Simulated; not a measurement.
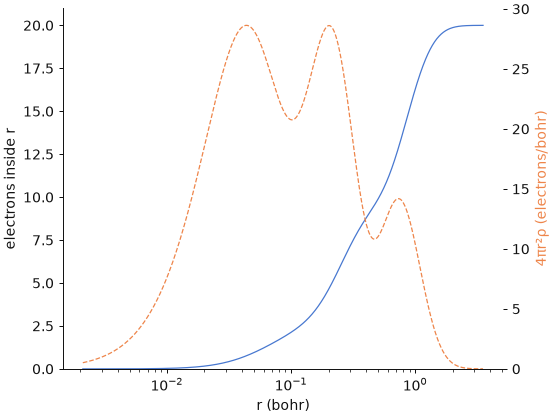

System: the chromium ion Cr⁴⁺, configuration [He] 2s2 2p5 3s2 3p6 3d3 (high spin). Method: scalar-relativistic Kohn-Sham, LDA (Slater exchange, Perdew-Wang correlation), spin-polarised, spherical densities, finite nucleus; computed with the in-house radial solver.

```
Z 24
configuration [He] 2s2 2p5 3s2 3p6 3d3
relativity scalar-relativistic
functional lda,pw
spin polarised
nucleus finite rms 3.6452 fm
c 137.035999084
```

The plot shows the number of electrons inside radius r (solid) and the radial density 4πr²ρ (dashed).

### Read the plot.

The count levels off at 20 electrons. Half of them lie within 0.511 bohr, 90 % within 1.21 bohr and 99 % within 1.88 bohr. The radial density has minima at 0.102 and 0.468 bohr, where the count stands at 2.2 and 9.5; these part the shells that the density resolves.

Run time: the run behind this took 0.12 s on one thread (processor not recorded).
